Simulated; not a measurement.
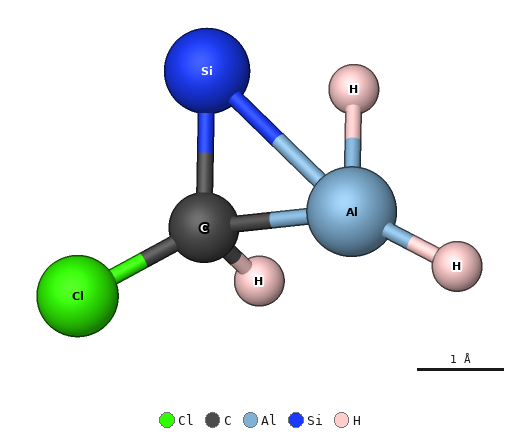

**Figure 1.** The input geometry (ball-and-stick view, seen at a tilt). Sticks mark near contacts. Bond lengths as drawn: Al–C 1.98 Å, Al–H 1.56 to 1.74 Å, Al–Si 2.59 Å, C–Cl 1.72 Å, C–H 1.12 Å and C–Si 1.84 Å.

**CH$_{3}$AlClSi (charge +1): single-point calculation**

The run: single-point calculation of CH$_{3}$AlClSi, charge +1. Method and program: RKS r2SCAN-D4/def2-TZVPP.

The geometry comes from this level: PBE0-D4/def2-TZVP.

**The input**
```yaml
crystal:
  periodic: [false, false, false]
  atoms:
    - {symbol: Cl, position_ang: [-0.985657, 0.017250, -1.927551]}
    - {symbol: C, position_ang: [-0.375830, -0.285506, -0.352711]}
    - {symbol: Al, position_ang: [-0.268279, 0.700492, 1.357957]}
    - {symbol: Si, position_ang: [1.426905, -0.592455, -0.112339]}
    - {symbol: H, position_ang: [-1.139745, -0.843665, 0.250415]}
    - {symbol: H, position_ang: [-0.958008, 1.509111, 2.494199]}
    - {symbol: H, position_ang: [1.041592, -0.417285, 1.576847]}
basis:
  gaussian: {orbitals: def2-TZVPP}
total_charge: 1
hamiltonian: {xc: r2scan, dispersion: d4}
```

Machine: 2 threads of Arm Neoverse V2, 23 GiB of memory available, shared host.

Command:
```bash
dft run in.yaml --threads 2 --pin off --events-out ev --progress --plain --max-ram 4352MiB
```

**Log**
```
Functional definition: r2SCAN
  name "r2SCAN"
  cite "Furness, Kaplan, Ning, Perdew & Sun, J. Phys. Chem. Lett. 11, 8208 (2020) doi:10.1021/acs.jpclett.0c02405"
  cite "Furness, Kaplan, Ning, Perdew & Sun, J. Phys. Chem. Lett. 11, 9248 (2020) doi:10.1021/acs.jpclett.0c03077"
  parent r2scan
  parameter k0 = 0.174
  parameter k1 = 0.065
  parameter a1 = 4.9479
  exchange = r2scan_x(k0 = k0, k1 = k1, a1 = a1)
  correlation = r2scan_c
1208 factors; their error is unknown
mean field evaluation 1: about -28055.9523 eV, gradient 8.1e1 eV
mean field evaluation 2: about -28004.4137 eV, gradient 1.3e2 eV
mean field evaluation 4: about -28071.1133 eV, gradient 1.3e1 eV
mean field evaluation 8: about -28071.7270 eV, gradient 1.4e-1 eV
mean field evaluation 16: about -28071.6968 eV, gradient 3.5e-4 eV
mean field -28071.69680329 eV, -1031.6158298415 hartree, gradient 5.0e-5 eV, S^2 0.000000; 0 other end points of the search recorded, 0 dependent functions left out
reference -28071.69681590 eV, -1031.6158303049 hartree; 26, 26 occupied and 173, 173 virtual orbitals, 1208 factors
Total energy: -28071.73512309 eV, -1031.6172380679 hartree
```

**Key numbers**

```json
{"quantity": "outcome", "value": "converged"}
{"quantity": "total energy", "value": "−28071.7351 eV"}
{"quantity": "mean-field energy", "value": "−28071.6968 eV"}
{"quantity": "dispersion energy", "value": "−0.0383 eV"}
{"quantity": "SCF solution under orbital rotations", "value": "stable"}
{"quantity": "wall time", "value": "4.6 s (CPU time 8.7 s)"}
{"quantity": "peak memory", "value": "0.26 GiB"}
```
